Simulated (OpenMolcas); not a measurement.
## Au⁴⁺: multiconfigurational calculation

System: Au⁴⁺.
Method: state-averaged SS-CASPT2, IPEA shift 0.75, closed shells 5s 5p correlated, active space 7 electrons in the shell 5d, basis ANO-RCC-VQZP, X2C scalar Hamiltonian, spin-orbit coupling by RASSI with atomic mean-field integrals (OpenMolcas).

### Summary

- outcome: converged; degenerate states are split by up to 372 cm⁻¹
- lowest level: 5d⁷ ⁴F₉/₂
- first excited level: 5d⁷ ⁴F₇/₂, 11,825 cm⁻¹
- energy of the lowest spin-free term: −19008.52515 hartree
- energy of the lowest spin-orbit level: −19008.58475 hartree
- CASPT2 correlation energy: −0.4125 hartree
- largest spread among components of a term: 372.0 cm⁻¹
- lowest reference weight: 0.944
- hardware: 1 thread of AMD EPYC (Zen 3), 200 GiB of memory available, shared host
- wall time: 50 s

### Notes

The components of ²H, which symmetry makes degenerate, are split by 372 cm⁻¹ in CASPT2, and those of 5 more by over 50 cm⁻¹. This is an artefact; the levels of such states rest on averages and are uncertain by about as much. The run is of multi-state type; this report uses its single-state energies. Limits: only configurations of the active space are included; spin-free states above about 57,000 cm⁻¹ are left out of the spin-orbit step.

### The input
```
&GATEWAY
Coord
1

Au 0.0 0.0 0.0
Basis=ANO-RCC-VQZP
Group=XYZ
NoMove
AngMom=0.0 0.0 0.0
AMFI
RX2C
&SEWARD
&RASSCF
FileOrb=start.orb
Symmetry=1
Spin=4
nActEl=7 0 0
Inactive=15 19
Ras2=5 0
CIRoot=10 10 1
SDav=10
CIMx=300
Iter=120 100
PrWF=0.3
OrbListing=Nothing
MaxOrb=0
Atom
>>> COPY $Project.JobIph JOB001
&RASSCF
FileOrb=start.orb
Symmetry=1
Spin=2
nActEl=7 0 0
Inactive=15 19
Ras2=5 0
CIRoot=40 40 1
SDav=40
CIMx=300
Iter=120 100
PrWF=0.3
OrbListing=Nothing
MaxOrb=0
Atom
CIOnly
>>> COPY $Project.JobIph JOB002
&RASSI
NrOfJobIphs=2 10 35
1 2 3 4 5 6 7 8 9 10
1 2 3 4 5 6 7 8 9 10 11 12 13 14 15 16 17 18 19 20 21 22 23 24 25 26 27
28 29 30 31 32 33 34 35
IphNames
JOB001
JOB002
EJob
SpinOrbit
DIPRint=1.0
SOCoupling=1000.0
Subsets=2
MEES
Property=10
'ANGMOM' 1 'ANGMOM' 2 'ANGMOM' 3 'MLTPL  1' 1 'MLTPL  1' 2 'MLTPL  1' 3
'AMFI' 1 'AMFI' 2 'AMFI' 3 'MLTPL  2' 6
SOProperty=3
'ANGMOM' 1 'ANGMOM' 2 'ANGMOM' 3
>>> COPY JOB001 $Project.JobIph
&CASPT2
Multistate=10 1 2 3 4 5 6 7 8 9 10
Frozen=14 16
IPEA=0.75
MaxIter=60
WThr=0.0 0.3 0.05
PrWF=0.5
NoMix
>>> COPY JOB002 $Project.JobIph
&CASPT2
Multistate=35 1 2 3 4 5 6 7 8 9 10 11 12 13 14 15 16 17 18 19 20 21 22
23 24 25 26 27 28 29 30 31 32 33 34 35
Frozen=14 16
IPEA=0.75
MaxIter=60
WThr=0.0 0.3 0.05
PrWF=0.5
NoMix
```

The file start.orb holds starting orbitals from an earlier step. A driver script formed the levels outside the program, from RASSI's spin-orbit matrix and the CASPT2 energies (for multi-state variants, the effective Hamiltonian), averaged over the components of each term or state. The log and the time are those of the CASPT2 step.

Launched with:
```bash
OMP_NUM_THREADS=1 MOLCAS_MEM=2252 MOLCAS_PROJECT=a pymolcas a.inp > a.log  # once for each step of the input, in one work folder
```

### Output (extracts)
```
--- CASPT2 ---
Orbital specifications:
      -----------------------

      Symmetry species                           1   2
                                                ag  au
      Frozen orbitals                           14  16
      Inactive orbitals                          1   3
      Active orbitals                            5   0
      Secondary orbitals                        37  44
      Deleted orbitals                           0   0
      Number of basis functions                 57  63
Type of calculation                        MS-CASPT2
      Fock operator                              state-specific
      IPEA shift                                 0.75
      Real shift                                 0.00
      Imaginary shift                            0.00
      The input orbitals will be transformed to quasi-canonical
Reference energy:      -19008.1126288363
      E2 (Non-variational):      -0.4130363328
      E2 (Variational):          -0.4130363151
      Total energy:          -19008.5256651514
      Residual norm:              0.0000003299
      Reference weight:           0.94873
      Contributions to the CASPT2 correlation energy
      Active & Virtual Only:         -0.1448379229
      One Inactive Excited:          -0.1889461010
      Two Inactive Excited:          -0.0792523089
Reference energy:      -19008.1126288363
      E2 (Non-variational):      -0.4124665965
      E2 (Variational):          -0.4124665788
      Total energy:          -19008.5250954150
      Residual norm:              0.0000003320
      Reference weight:           0.94882
      Contributions to the CASPT2 correlation energy
      Active & Virtual Only:         -0.1447656113
      One Inactive Excited:          -0.1884055583
      Two Inactive Excited:          -0.0792954268
::    CASPT2 Root  1     Total energy: -19008.52566515
::    CASPT2 Root  2     Total energy: -19008.52509542
::    CASPT2 Root  3     Total energy: -19008.52492844
::    CASPT2 Root  4     Total energy: -19008.52572408
::    CASPT2 Root  5     Total energy: -19008.52419194
::    CASPT2 Root  6     Total energy: -19008.52548383
::    CASPT2 Root  7     Total energy: -19008.52495209
::    CASPT2 Root  8     Total energy: -19008.47112335
::    CASPT2 Root  9     Total energy: -19008.47112334
::    CASPT2 Root 10     Total energy: -19008.47112344
::    MS-CASPT2 Root  1     Total energy: -19008.52832193
::    MS-CASPT2 Root  2     Total energy: -19008.52663043
::    MS-CASPT2 Root  3     Total energy: -19008.52634164
::    MS-CASPT2 Root  4     Total energy: -19008.52476227
::    MS-CASPT2 Root  5     Total energy: -19008.52414633
::    MS-CASPT2 Root  6     Total energy: -19008.52379051
::    MS-CASPT2 Root  7     Total energy: -19008.52240159
::    MS-CASPT2 Root  8     Total energy: -19008.47107530
::    MS-CASPT2 Root  9     Total energy: -19008.47104573
::    MS-CASPT2 Root 10     Total energy: -19008.47089534
--- CASPT2 ---
Orbital specifications:
      -----------------------

      Symmetry species                           1   2
                                                ag  au
      Frozen orbitals                           14  16
      Inactive orbitals                          1   3
      Active orbitals                            5   0
      Secondary orbitals                        37  44
      Deleted orbitals                           0   0
      Number of basis functions                 57  63
Type of calculation                        MS-CASPT2
      Fock operator                              state-specific
      IPEA shift                                 0.75
      Real shift                                 0.00
      Imaginary shift                            0.00
      The input orbitals will be transformed to quasi-canonical
Reference energy:      -19008.0393238097
      E2 (Non-variational):      -0.4180417863
      E2 (Variational):          -0.4180417689
      Total energy:          -19008.4573655786
      Residual norm:              0.0000002658
      Reference weight:           0.94816
      Contributions to the CASPT2 correlation energy
      Active & Virtual Only:         -0.1493680253
      One Inactive Excited:          -0.1885471915
      Two Inactive Excited:          -0.0801265695
Reference energy:      -19008.0393238097
      E2 (Non-variational):      -0.4179271439
      E2 (Variational):          -0.4179271266
      Total energy:          -19008.4572509363
      Residual norm:              0.0000002631
      Reference weight:           0.94819
      Contributions to the CASPT2 correlation energy
      Active & Virtual Only:         -0.1494195431
      One Inactive Excited:          -0.1883686715
      Two Inactive Excited:          -0.0801389292
::    CASPT2 Root  1     Total energy: -19008.45736558
::    CASPT2 Root  2     Total energy: -19008.45725094
::    CASPT2 Root  3     Total energy: -19008.45726476
::    CASPT2 Root  4     Total energy: -19008.45702228
::    CASPT2 Root  5     Total energy: -19008.45712955
::    CASPT2 Root  6     Total energy: -19008.45737282
::    CASPT2 Root  7     Total energy: -19008.45719045
::    CASPT2 Root  8     Total energy: -19008.45719116
::    CASPT2 Root  9     Total energy: -19008.45752815
::    CASPT2 Root 10     Total energy: -19008.43869156
::    CASPT2 Root 11     Total energy: -19008.43887412
::    CASPT2 Root 12     Total energy: -19008.43815798
::    CASPT2 Root 13     Total energy: -19008.43783075
::    CASPT2 Root 14     Total energy: -19008.43921206
::    CASPT2 Root 15     Total energy: -19008.43819726
::    CASPT2 Root 16     Total energy: -19008.43833756
::    CASPT2 Root 17     Total energy: -19008.43797412
::    CASPT2 Root 18     Total energy: -19008.43831482
::    CASPT2 Root 19     Total energy: -19008.43961257
::    CASPT2 Root 20     Total energy: -19008.43878012
::    CASPT2 Root 21     Total energy: -19008.43981418
::    CASPT2 Root 22     Total energy: -19008.43880969
::    CASPT2 Root 23     Total energy: -19008.43987630
::    CASPT2 Root 24     Total energy: -19008.43166601
::    CASPT2 Root 25     Total energy: -19008.43205714
::    CASPT2 Root 26     Total energy: -19008.43154948
::    CASPT2 Root 27     Total energy: -19008.43219657
::    CASPT2 Root 28     Total energy: -19008.43193360
::    CASPT2 Root 29     Total energy: -19008.38738592
::    CASPT2 Root 30     Total energy: -19008.38730927
```

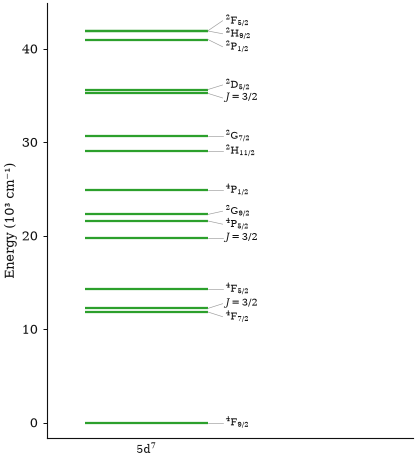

Fig. 1: Level diagram of Au⁴⁺. The lowest level is 5d⁷ ⁴F₉/₂. The first excited level, 5d⁷ ⁴F₇/₂, lies at 11,800 cm⁻¹. All levels drawn have even parity, so no electric dipole line joins them. The leading LS term holds 71 % of a level on average, 83 % of the ground level. The ground level has g = 1.294. Spin-orbit coupling puts the ground level 13,100 cm⁻¹ below the lowest spin-free term.

```
Configuration                  Level  E (cm⁻¹)  LS purity (%)
          5d⁷                  ⁴F₉/₂         0             83
          5d⁷                  ⁴F₇/₂    11,820             95
          5d⁷  J = 3/2 (even, mixed)    12,210             38
          5d⁷                  ⁴F₅/₂    14,290             64
          5d⁷  J = 3/2 (even, mixed)    19,730             48
          5d⁷                  ⁴P₅/₂    21,570             86
          5d⁷                  ²G₉/₂    22,270             56
          5d⁷                  ⁴P₁/₂    24,890             69
          5d⁷                 ²H₁₁/₂    29,080            100
          5d⁷                  ²G₇/₂    30,660             81
          5d⁷  J = 3/2 (even, mixed)    35,220             39
          5d⁷                  ²D₅/₂    35,630             71
          5d⁷                  ²P₁/₂    40,980             69
          5d⁷                  ²H₉/₂    41,890             70
          5d⁷                  ²F₅/₂    41,920             97
```
